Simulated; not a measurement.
## GaN (P6_3mc): Ga_N, q = 0

Wanted: the geometry of Ga_N at charge 0 in GaN (P6_3mc), and the states that it brings. We take a cell of 72 host atoms with 1 N taken out and 1 Ga put in.

Calculated with an electronic-structure code; plane-wave PAW DFT, r2SCAN and PBEsol; relaxation and single points of a defect supercell.

## (1) The starting structure

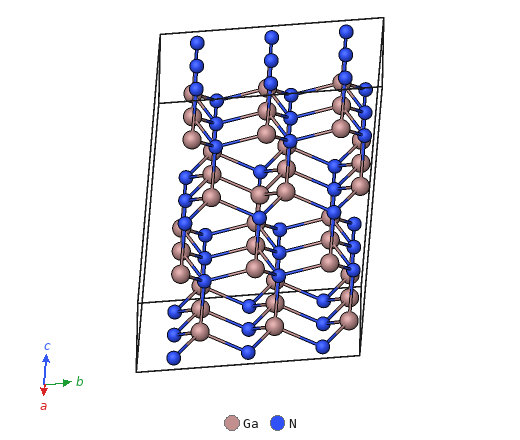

The cell as given, slightly off an axis (gallium pink, nitrogen blue). Some periodic images of atoms are drawn too.

The cell holds 72 atoms: 37 Ga and 35 N. Its edges and angles: a = 9.550 Å, b = 9.550 Å, c = 10.368 Å, α = 90.0°, β = 90.0°, γ = 120.0°. It derives from GaN (space group P6_3mc). Nearest the centre at fractional (0.556, 0.444, 0.438): Ga35 at 0.00 Å, Ga26 at 1.95 Å, Ga58 at 1.95 Å, Ga34 at 1.95 Å, Ga33 at 1.95 Å, N28 at 3.18 Å, N32 at 3.18 Å, N60 at 3.18 Å.

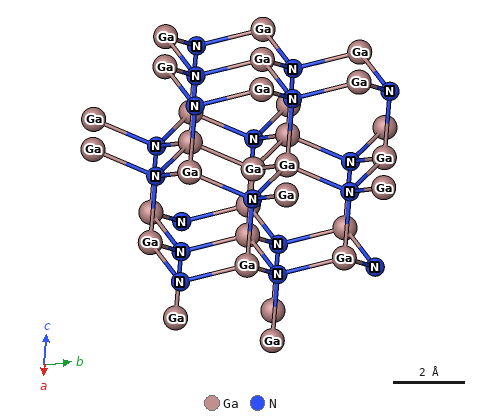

The atoms within 5 Å of the centre.

As a file:

```xyz
72
Lattice="9.5498 0.0000 0.0000 -4.7749 8.2704 0.0000 0.0000 0.0000 10.3677" Properties=species:S:1:pos:R:3 pbc="T T T"
Ga    1.5916    0.9189    2.5873
Ga    0.0000    1.8379    5.1792
N     1.5916    0.9189    4.5405
N     0.0000    1.8379    1.9486
Ga    1.5916    0.9189    7.7711
Ga    0.0000    1.8379   10.3630
N     1.5916    0.9189    9.7243
N     0.0000    1.8379    7.1324
Ga    0.0000    3.6757    2.5873
Ga   -1.5916    4.5947    5.1792
N     0.0000    3.6757    4.5405
N    -1.5916    4.5947    1.9486
Ga    0.0000    3.6757    7.7711
Ga   -1.5916    4.5947   10.3630
N     0.0000    3.6757    9.7243
N    -1.5916    4.5947    7.1324
Ga   -1.5916    6.4325    2.5873
Ga   -3.1833    7.3515    5.1792
N    -1.5916    6.4325    4.5405
N    -3.1833    7.3515    1.9486
Ga   -1.5916    6.4325    7.7711
Ga   -3.1833    7.3515   10.3630
N    -1.5916    6.4325    9.7243
N    -3.1833    7.3515    7.1324
Ga    4.7749    0.9189    2.5873
Ga    3.1833    1.8379    5.1792
N     4.7749    0.9189    4.5405
N     3.1833    1.8379    1.9486
Ga    4.7749    0.9189    7.7711
Ga    3.1833    1.8379   10.3630
N     4.7749    0.9189    9.7243
N     3.1833    1.8379    7.1324
Ga    3.1833    3.6757    2.5873
Ga    1.5916    4.5947    5.1792
Ga    3.1833    3.6757    4.5405
N     1.5916    4.5947    1.9486
Ga    3.1833    3.6757    7.7711
Ga    1.5916    4.5947   10.3630
N     3.1833    3.6757    9.7243
N     1.5916    4.5947    7.1324
Ga    1.5916    6.4325    2.5873
Ga    0.0000    7.3515    5.1792
N     1.5916    6.4325    4.5405
N     0.0000    7.3515    1.9486
Ga    1.5916    6.4325    7.7711
Ga    0.0000    7.3515   10.3630
N     1.5916    6.4325    9.7243
N     0.0000    7.3515    7.1324
Ga    7.9582    0.9189    2.5873
Ga    6.3665    1.8379    5.1792
N     7.9582    0.9189    4.5405
N     6.3665    1.8379    1.9486
Ga    7.9582    0.9189    7.7711
Ga    6.3665    1.8379   10.3630
N     7.9582    0.9189    9.7243
N     6.3665    1.8379    7.1324
Ga    6.3665    3.6757    2.5873
Ga    4.7749    4.5947    5.1792
N     6.3665    3.6757    4.5405
N     4.7749    4.5947    1.9486
Ga    6.3665    3.6757    7.7711
Ga    4.7749    4.5947   10.3630
N     6.3665    3.6757    9.7243
N     4.7749    4.5947    7.1324
Ga    4.7749    6.4325    2.5873
Ga    3.1833    7.3515    5.1792
N     4.7749    6.4325    4.5405
N     3.1833    7.3515    1.9486
Ga    4.7749    6.4325    7.7711
Ga    3.1833    7.3515   10.3630
N     4.7749    6.4325    9.7243
N     3.1833    7.3515    7.1324
```

Known beforehand: the electronic dielectric constant, (5.83, 5.83, 6.02), and the static one, (10.10, 10.10, 11.19), computed on the host (DFPT, PBEsol, on the r2SCAN cell), and a cell off the functional's own equilibrium shifts the ionic part.

The cell's shortest repeat is 9.5 Å.

## (2) Geometry, r2SCAN

Each atom starts 0.05 Å or so off its site in a random direction: a symmetric start keeps its symmetry, and would miss off-centre moves and Jahn–Teller distortions. Forces are taken at one point at (¼, ¼, ¼).

q0.relax/input.yaml reads:

```yaml
crystal:
  lattice:
    - [3.18327254, 0.0, 0.0]
    - [-1.59163627, 2.75679489, 0.0]
    - [0.0, 0.0, 5.18383161]
  atoms:
    - { symbol: Ga, position: [0.66666667, 0.33333333, 0.49910624] }
    - { symbol: Ga, position: [0.33333333, 0.66666667, 0.99910624] }
    - { symbol: "N", position: [0.66666667, 0.33333333, 0.87589376] }
    - { symbol: "N", position: [0.33333333, 0.66666667, 0.37589376] }
  supercell: [3, 3, 2]
  defects: [{ substitution: { at: 34, symbol: Ga } }]
basis:
  ecutwfc: 500
  xc_grid: 2
hamiltonian:
  xc: r2scan
  pseudopotentials: { kind: paw, paw: { folder: soft_1 } }
kpoints:
  mp_grid: { grid: [1, 1, 1], shift: [0.25, 0.25, 0.25] }
scf:
  occupations: { method: fixed }
  max_iter: 80
output:
  forces: true
  charged_corrections: { epsilon: [5.83, 5.83, 6.02], static_epsilon: [10.1, 10.1, 11.19] }
relax:
  f_tol: 0.02
  max_steps: 80
  random_displacement: { amplitude: 0.05, seed: 7076 }
checkpoint:
  write: "../q0.relax.run"
  compress: false
  write_wavefunctions: true
  write_every: 100000
```

On the command line:

```console
$ dft run input.yaml --threads 4 --pin off --max-ram 15073MiB --backend cpu --events-out ev --progress --plain --runs-dir out
```

Numbers of over 12 decimals in the logs are rounded to 6 here.

Output:

```text
[... repeated set-up lines and file paths are left out, and long positions are rounded to six places ...]
Engine: dft, aarch64-unknown-linux-gnu
Pseudopotentials: kind: paw
Pseudopotential: Ga, paw, valence charge 13, recommended cutoff 500 eV (meta_gga), soft_1/Ga.paw
Pseudopotential: N, paw, valence charge 5, recommended cutoff 500 eV (meta_gga), soft_1/N.paw
Functional definition: r2SCAN
  parameter k0 = 0.174
  parameter k1 = 0.065
  parameter a1 = 4.9479
  exchange = r2scan_x(k0 = k0, k1 = k1, a1 = a1)
  correlation = r2scan_c
Crystal: 72 atoms, lattice volume = 818.845 Å³
Basis set: ecut = 500 eV, 20899 PW (Γ), exchange–correlation on 144×144×160 points (8 copies of the dense FFT grid, shifted against one another)
Bands: 400, of which v1, the nominal top of the filled ones, is band 328 counted from 1 (327 counted from 0)
Symmetry: 1 space group operations
k-points: 1
Non-local potential: Ga, projectors of the file, l = 0: 2, l = 1: 2, l = 2: 3, l = 3: 1
Non-local potential: N, projectors of the file, l = 0: 2, l = 1: 2, l = 2: 1
PAW form: soft (Blöchl's): semilocal exchange-correlation on the pseudo side does not see the compensation charge
PAW frozen core: Ga, regenerated for the run's functional (the file was generated under x = pbe(κ = 0.804, μ = 0.219515), c = pbe(β = 0.066725))
PAW frozen core: N, regenerated for the run's functional (the file was generated under x = pbe(κ = 0.804, μ = 0.219515), c = pbe(β = 0.066725))
PAW one-centre angular grid: Ga, 590 points (default); XC on 160 Gauss nodes
PAW one-centre angular grid: N, 302 points (default); XC on 160 Gauss nodes
Initial density: superposition of atomic densities (chi_scale 0.1, normalization cell, long waves kept (reshape's long-wave potential 0.48 eV rms))
Initial wavefunctions: pseudopotential atomic-orbital guess
Functional: x = r2scan, c = r2scan; τ floored in thin density (d = 2e-4 eV/Å³)
SCF iter   1: F=—  HF=-153761.731775 eV  |F-HF|=—  |Δ(HF+E_count)|=         —  Δρ=1.11e-1  dr2=1.02e2  dr2_τ=9.05e0  ethr=3.10e-3  ⟨swp⟩=4.0  Hψ=1076  notcnv=0  defer=70
preconditioner: auto → Resta (q_TF=auto, 2.629 Å⁻¹)  ε∞=4.4  [insulator: Δε(μ)=0.042 eV  Ē_g=17.942 eV  n_scr=236 (ndim 8)  ℏωp=33.2 eV  f_vac=0.000  ε∞_Penn≈4.4]
SCF iter   2: F=—  HF=-153742.344522 eV  |F-HF|=—  |Δ(HF+E_count)|=    1.94e1  Δρ=5.16e-2  dr2=1.53e1  dr2_τ=1.01e0  ethr=3.10e-3  ⟨swp⟩=3.0  Hψ=775  notcnv=0  defer=70
SCF iter   3: F=—  HF=-153743.426279 eV  |F-HF|=—  |Δ(HF+E_count)|=    1.08e0  Δρ=2.29e-2  dr2=5.48e0  dr2_τ=3.10e-1  ethr=2.33e-3  ⟨swp⟩=2.0  Hψ=768  notcnv=0  defer=70
SCF iter   4: F=—  HF=-153743.208492 eV  |F-HF|=—  |Δ(HF+E_count)|=   2.18e-1  Δρ=1.35e-2  dr2=2.26e0  dr2_τ=1.80e-1  ethr=8.36e-4  ⟨swp⟩=3.0  Hψ=650  notcnv=0  defer=70
SCF iter   5: F=—  HF=-153742.906330 eV  |F-HF|=—  |Δ(HF+E_count)|=   3.02e-1  Δρ=6.05e-3  dr2=4.48e-1  dr2_τ=1.22e-2  ethr=3.45e-4  ⟨swp⟩=2.0  Hψ=442  notcnv=0  defer=70
SCF iter   6: F=—  HF=-153742.926748 eV  |F-HF|=—  |Δ(HF+E_count)|=   2.04e-2  Δρ=7.96e-3  dr2=8.50e-1  dr2_τ=2.50e-2  ethr=6.82e-5  ⟨swp⟩=2.0  Hψ=626  notcnv=0  defer=70
SCF iter   7: F=—  HF=-153742.912976 eV  |F-HF|=—  |Δ(HF+E_count)|=   1.38e-2  Δρ=6.89e-3  dr2=7.19e-1  dr2_τ=1.16e-2  ethr=6.82e-5  ⟨swp⟩=2.0  Hψ=445  notcnv=0  defer=70
SCF iter   8: F=—  HF=-153742.897956 eV  |F-HF|=—  |Δ(HF+E_count)|=   1.50e-2  Δρ=3.01e-3  dr2=1.27e-1  dr2_τ=4.40e-3  ethr=6.82e-5  ⟨swp⟩=2.0  Hψ=337  notcnv=0  defer=70
SCF iter   9: F=—  HF=-153742.892830 eV  |F-HF|=—  |Δ(HF+E_count)|=   5.13e-3  Δρ=1.28e-3  dr2=2.25e-2  dr2_τ=1.94e-4  ethr=1.93e-5  ⟨swp⟩=2.0  Hψ=337  notcnv=0  defer=70
SCF iter  10: F=—  HF=-153742.891672 eV  |F-HF|=—  |Δ(HF+E_count)|=   1.16e-3  Δρ=3.33e-4  dr2=9.95e-4  dr2_τ=5.74e-5  ethr=3.43e-6  ⟨swp⟩=2.0  Hψ=338  notcnv=0  defer=70
SCF iter  11: F=—  HF=-153742.892253 eV  |F-HF|=—  |Δ(HF+E_count)|=   5.81e-4  Δρ=2.43e-4  dr2=6.94e-4  dr2_τ=1.90e-5  ethr=1.52e-7  ⟨swp⟩=2.0  Hψ=695  notcnv=0  defer=66
SCF iter  12: F=—  HF=-153742.892377 eV  |F-HF|=—  |Δ(HF+E_count)|=   1.24e-4  Δρ=5.42e-4  dr2=4.29e-3  dr2_τ=9.20e-5  ethr=1.06e-7  ⟨swp⟩=2.0  Hψ=643  notcnv=0  defer=66  recentre
SCF iter  13: F=—  HF=-153742.892261 eV  |F-HF|=—  |Δ(HF+E_count)|=   1.16e-4  Δρ=8.54e-5  dr2=9.44e-5  dr2_τ=2.43e-6  ethr=1.06e-7  ⟨swp⟩=2.0  Hψ=624  notcnv=0  defer=66
SCF iter  14: F=—  HF=-153742.892263 eV  |F-HF|=—  |Δ(HF+E_count)|=   2.37e-6  Δρ=7.67e-5  dr2=8.46e-5  dr2_τ=1.87e-6  ethr=1.44e-8  ⟨swp⟩=2.0  Hψ=443  notcnv=0  defer=66
SCF iter  15: F=—  HF=-153742.892262 eV  |F-HF|=—  |Δ(HF+E_count)|=   1.18e-6  Δρ=3.22e-5  dr2=1.36e-5  dr2_τ=1.24e-7  ethr=1.29e-8  ⟨swp⟩=1.0  Hψ=335  notcnv=0  defer=66
SCF iter  16: F=-153742.892259 eV  HF=-153742.892262 eV  |F-HF|=2.61e-6  |Δ(HF+E_count)|=   2.63e-8  Δρ=1.49e-5  dr2=3.40e-6  dr2_τ=1.10e-7  ethr=1.52e-9  ⟨swp⟩=3.0  Hψ=1048  notcnv=0
SCF 1 converged in 16 iterations: F = -153742.892259 eV  dr2 = 3.40e-6
  greatest PAW one-centre occupation: 0.995 electrons in one spin orbital (limit 2), on the Ga atom at site 57 (counted from 0), in its partial waves of l = 2
relax step   1: F+E_penalty+E_count = -153742.89225929 eV  Δ(F+E_penalty+E_count) = +0.000e0 eV  max|allowed force component| = 8.553e0 eV/Å  Δτ_max = 0.0000 Å  (16 SCF iters, dr2 threshold 1.00e-5 eV, accepted)
[... the SCF cycles and remarks between the steps are left out from here to the last step ...]
relax step   2: F+E_penalty+E_count = -153747.98469944 eV  Δ(F+E_penalty+E_count) = -5.092e0 eV  max|allowed force component| = 2.152e0 eV/Å  Δτ_max = 0.1981 Å  (9 SCF iters, dr2 threshold 1.00e-4 eV, accepted)
relax step   3: F+E_penalty+E_count = -153749.43595828 eV  Δ(F+E_penalty+E_count) = -1.451e0 eV  max|allowed force component| = 5.597e-1 eV/Å  Δτ_max = 0.2000 Å  (7 SCF iters, dr2 threshold 1.00e-4 eV, accepted)
relax step   4: F+E_penalty+E_count = -153749.13941393 eV  Δ(F+E_penalty+E_count) = +2.965e-1 eV  max|allowed force component| = 1.284e0 eV/Å  Δτ_max = 0.2000 Å  (8 SCF iters, dr2 threshold 1.98e-5 eV, rejected (line search))
relax step   5: F+E_penalty+E_count = -153749.54780821 eV  Δ(F+E_penalty+E_count) = -1.118e-1 eV  max|allowed force component| = 1.427e-1 eV/Å  Δτ_max = 0.0539 Å  (10 SCF iters, accepted)
relax step   6: F+E_penalty+E_count = -153749.55156508 eV  Δ(F+E_penalty+E_count) = -3.757e-3 eV  max|allowed force component| = 7.094e-2 eV/Å  Δτ_max = 0.0074 Å  (6 SCF iters, dr2 threshold 1.32e-6 eV, accepted)
relax step   7: F+E_penalty+E_count = -153749.54630289 eV  Δ(F+E_penalty+E_count) = +5.262e-3 eV  max|allowed force component| = 1.168e-1 eV/Å  Δτ_max = 0.0301 Å  (8 SCF iters, rejected (line search))
SCF iter   1: F=—  HF=-153749.541197 eV  |F-HF|=—  |Δ(HF+E_count)|=         —  Δρ=1.95e-3  dr2=1.50e-2  dr2_τ=2.95e-2  ethr=2.71e-5  ⟨swp⟩=5.0  Hψ=911  notcnv=0  defer=70
SCF iter   2: F=—  HF=-153749.551651 eV  |F-HF|=—  |Δ(HF+E_count)|=   1.05e-2  Δρ=9.95e-4  dr2=2.78e-3  dr2_τ=9.46e-5  ethr=2.28e-6  ⟨swp⟩=2.0  Hψ=768  notcnv=0  defer=70
SCF iter   3: F=—  HF=-153749.551912 eV  |F-HF|=—  |Δ(HF+E_count)|=   2.60e-4  Δρ=2.86e-4  dr2=5.68e-4  dr2_τ=5.74e-5  ethr=4.23e-7  ⟨swp⟩=2.0  Hψ=633  notcnv=0  defer=70
SCF iter   4: F=—  HF=-153749.552004 eV  |F-HF|=—  |Δ(HF+E_count)|=   9.26e-5  Δρ=8.33e-5  dr2=5.30e-5  dr2_τ=4.79e-6  ethr=8.65e-8  ⟨swp⟩=2.0  Hψ=658  notcnv=0  defer=65
SCF iter   5: F=—  HF=-153749.552493 eV  |F-HF|=—  |Δ(HF+E_count)|=   4.89e-4  Δρ=3.21e-5  dr2=7.71e-6  dr2_τ=2.82e-7  ethr=8.08e-9  ⟨swp⟩=2.0  Hψ=659  notcnv=0  defer=65
SCF iter   6: F=—  HF=-153749.552493 eV  |F-HF|=—  |Δ(HF+E_count)|=   3.50e-7  Δρ=1.16e-5  dr2=1.04e-6  dr2_τ=8.90e-8  ethr=1.17e-9  ⟨swp⟩=2.0  Hψ=662  notcnv=0  defer=65
SCF iter   7: F=—  HF=-153749.552493 eV  |F-HF|=—  |Δ(HF+E_count)|=   3.45e-8  Δρ=4.23e-6  dr2=1.07e-7  dr2_τ=6.19e-9  ethr=1.59e-10  ⟨swp⟩=2.0  Hψ=663  notcnv=0  defer=65
SCF iter   8: F=-153749.552493 eV  HF=-153749.552493 eV  |F-HF|=1.73e-8  |Δ(HF+E_count)|=   1.60e-7  Δρ=1.82e-6  dr2=2.73e-8  dr2_τ=3.37e-9  ethr=1.52e-11  ⟨swp⟩=4.0  Hψ=1353  notcnv=0
SCF 8 converged in 8 iterations: F = -153749.552493 eV  dr2 = 2.73e-8
relax step   8: F+E_penalty+E_count = -153749.55249339 eV  Δ(F+E_penalty+E_count) = -9.283e-4 eV  max|allowed force component| = 1.103e-2 eV/Å  Δτ_max = 0.0116 Å  (8 SCF iters, accepted)
NSCF: frozen V_eff on 1 k-points
the band table was solved once a step of the walk had ended and its energy, with any forces and stress, was formed, with the checks that follow a solve (1480 applications of the Hamiltonian). They found nothing against the state; [...]
iter 1 solved again at ethr=4.18e-12 eV; its pass at ethr=3.10e-3 eV (dr2=2.74e-8 eV) is discarded
SCF iter   1: F=—  HF=-153749.552493 eV  |F-HF|=—  |Δ(HF+E_count)|=         —  Δρ=1.82e-6  dr2=2.73e-8  dr2_τ=3.37e-9  ethr=4.18e-12  ⟨swp⟩=3.0  Hψ=1449  notcnv=0
SCF iter   2: F=-153749.552493 eV  HF=-153749.552493 eV  |F-HF|=1.22e-9  |Δ(HF+E_count)|=   2.62e-9  Δρ=6.63e-7  dr2=2.79e-9  dr2_τ=6.41e-10  ethr=4.17e-12  ⟨swp⟩=3.0  Hψ=1059  notcnv=0
SCF 9 converged in 2 iterations: F = -153749.552493 eV  dr2 = 2.79e-9
NSCF: frozen V_eff on 1 k-points
the band table was solved once a step of the walk had ended and its energy, with any forces and stress, was formed, with the checks that follow a solve (1110 applications of the Hamiltonian). They found nothing against the state; [...]
SCF converged after 2 iterations
Free energy (F): -153749.552493 eV
Harris-Foulkes:  -153749.552493 eV  (|F-HF|=1.22e-9)
Internal energy: -153749.552493 eV  (E = F + TS)
E sigma→0 (E₀):  -153749.552493 eV
Fermi energy:    11.000580 eV
--- Per-component energies (eV) ---
  E_band       = -472.518178
  E_kinetic    = 8662.597365
  E_local      = -51804.156457  (includes V_loc(G=0)·N_el)
  E_nonlocal   = -2043.563041
  E_hartree    = 33057.922475
  E_xc         = -4182.040269
  E_vxc        = -5033.126180  (∫ρ·V_xc dr)
  E_paw        = -78949.544930  (= ΣΔE_a)
  E_vpaw       = -16644.271540  (= ΣTr[D̂ρ^β])
  E_aug_tail   = 0.000946  (compensation charges beyond the density's cutoff)
  E_vtau       = 274.155885  (kinetic-family band-sum trace: ∫τ·v_τ [+ j·A + Jᵃ·Aᵃ] dr)
  E_ewald      = -58465.570397
  E_core_change = -25.198186  (= ΣΔE_core)
  E_smearing   = -0.000000  (= −TS)
  E_closure    = -0.000000  (closes the sum)
  Σ components = -153749.552493   (vs F -153749.552493, Δ=0.00e0)
--- Forces (eV/Å), atoms counted from 1 ---
  atom   1  Ga    -0.00033633    -0.00165617    -0.00330932
  atom   2  Ga    -0.00290517     0.00269997    -0.00367786
  [... 23 atoms left out ...]
  atom  26  Ga     0.00103622     0.00591592    -0.00160666
  [... 1 atom left out ...]
  atom  28  N     -0.00181336     0.00233178     0.00007106
  [... 3 atoms left out ...]
  atom  32  N     -0.00103757    -0.00066489     0.00455185
  atom  33  Ga     0.00727456     0.00408099    -0.00925539
  atom  34  Ga     0.00204537     0.01107582    -0.00640305
  atom  35  Ga    -0.00612180    -0.00257942    -0.00398306
  atom  36  N     -0.00161899    -0.00163027    -0.00053846
  [... 21 atoms left out ...]
  atom  58  Ga     0.00001991     0.00343633    -0.00569771
  [... 1 atom left out ...]
  atom  60  N     -0.00371772     0.00187373     0.00836504
  [... 3 atoms left out ...]
  atom  64  N     -0.00329888     0.00110586     0.00358754
  [... 8 atoms left out ...]
  max |Σ_I F_I| component: 7.06e-3 eV/Å
--- Band table (eV) ---
  k-point 0: bands = ["-7.0469", "-6.8480", "-6.8201", "-6.7308", [... 392 left out ...] "18.9414", "18.9719", "19.0595", "19.0749"]
--- Relaxed structure (8 steps of the walk, 6 accepted, 0 SCFs on fresh bases) ---
  F+E_penalty+E_count = -153749.55249339 eV   max|allowed force component| = 1.103e-2 eV/Å
  atoms:
    - { symbol: Ga, position: [0.223416, 0.109735, 0.247745] }
    - { symbol: Ga, position: [0.108350, 0.221983, 0.499406] }
    [... 23 atoms left out ...]
    - { symbol: Ga, position: [0.416618, 0.195481, 0.506620] }
    [... 1 atom left out ...]
    - { symbol: N, position: [0.438436, 0.207283, 0.172623] }
    [... 3 atoms left out ...]
    - { symbol: N, position: [0.440443, 0.216162, 0.693584] }
    - { symbol: Ga, position: [0.564600, 0.434877, 0.214498] }
    - { symbol: Ga, position: [0.430254, 0.568354, 0.523633] }
    - { symbol: Ga, position: [0.554036, 0.446616, 0.426906] }
    - { symbol: N, position: [0.446256, 0.553428, 0.182956] }
    [... 21 atoms left out ...]
    - { symbol: Ga, position: [0.804682, 0.582945, 0.506739] }
    [... 1 atom left out ...]
    - { symbol: N, position: [0.792268, 0.561068, 0.172546] }
    [... 3 atoms left out ...]
    - { symbol: N, position: [0.783902, 0.559511, 0.693837] }
    [... 8 atoms left out ...]
```

Run time: 4.3 min. Hardware: 4 threads of Arm Neoverse V2, shared host; peak memory 2.8 GiB.

The steps of the relaxation:

| step | energy less that of the first step (eV) | largest force component (eV/Å) |
| --- | --- | --- |
| 1 | 0.0000 | 8.5534 |
| 2 | -5.0924 | 2.1516 |
| 3 | -6.5437 | 0.5597 |
| 4 | -6.2472 | 1.2839 |
| 5 | -6.6555 | 0.1427 |
| 6 | -6.6593 | 0.0709 |
| 7 | -6.6540 | 0.1168 |
| 8 | -6.6602 | 0.0110 |

Relaxation steps 4, 7 were tried and not accepted.

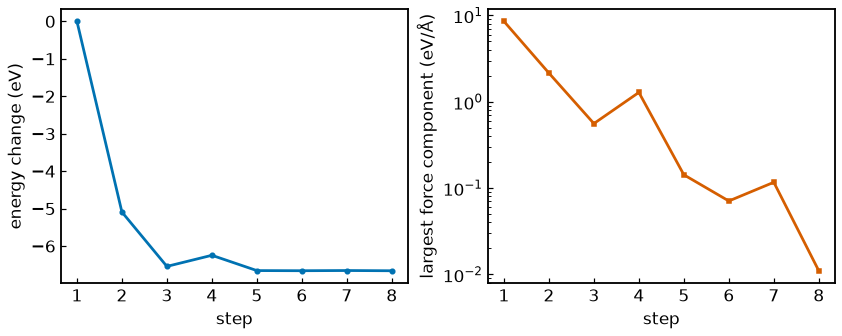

Energy and largest force along the relaxation.

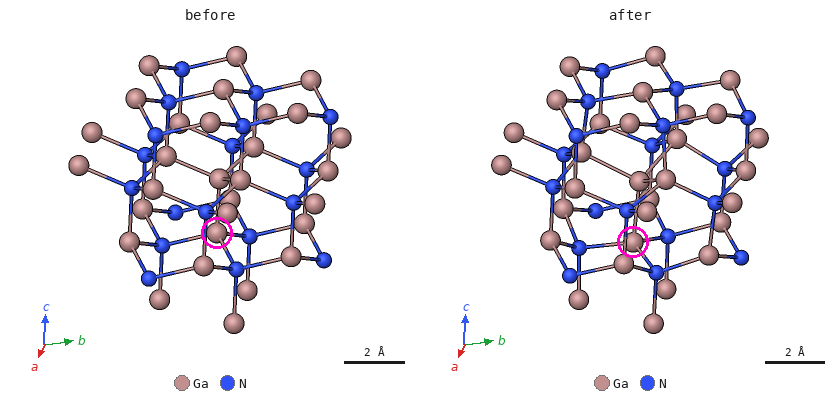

Before and after: the atoms that start within 5 Å of the centre. Ga33, which moves most, is ringed if it is among them.

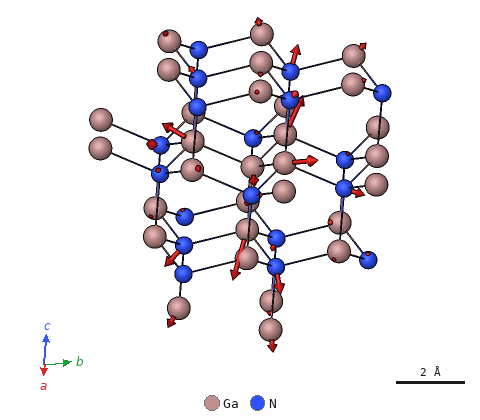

Displacements in the relaxation from the typed sites near the centre, exaggerated; the longest in the cell stands for 0.39 Å.

The atoms that moved most (Å, from the sites as typed, ahead of the random displacement):

| atom | dx | dy | dz | length |
| --- | --- | --- | --- | --- |
| Ga33 | 0.132 | -0.078 | -0.363 | 0.394 |
| Ga34 | -0.197 | 0.107 | 0.250 | 0.336 |
| Ga58 | 0.126 | 0.228 | 0.075 | 0.271 |
| Ga26 | -0.138 | -0.220 | 0.074 | 0.270 |
| N28 | 0.014 | -0.122 | -0.159 | 0.201 |
| N60 | 0.112 | 0.047 | -0.159 | 0.200 |
| N40 | -0.065 | 0.036 | 0.181 | 0.195 |
| N67 | 0.029 | 0.130 | -0.025 | 0.136 |

The largest force component ends at 0.0110 eV/Å, within the tolerance of 0.02 eV/Å. The energy fell by 6.66 eV, counted from the randomly displaced start.

Neighbours of Ga35 at the end:

| atom | distance (Å) |
| --- | --- |
| Ga33 | 2.210 |
| Ga58 | 2.235 |
| Ga26 | 2.238 |
| Ga34 | 2.265 |
| N36 | 3.090 |
| N43 | 3.174 |
| N11 | 3.184 |
| N27 | 3.204 |
| N59 | 3.204 |

(Part 1 of 2 ends here.)

[Logs are printed without paths, hosts, clocks, repeated set-up lines and the standing remarks that a program may print on its own settings, such as how far it seeks lower states.]

[Hosts, paths, dates, database ids (printed as entryN), source tags and the programs' standing remarks are cut or masked in the printed files.]

[A defect's name tells the site on which it was built; relaxed atoms can leave that site.]

[For some hosts the program warned that the k-mesh of the response run may be too coarse for force constants and the static dielectric constant; such warnings are not shown here.]
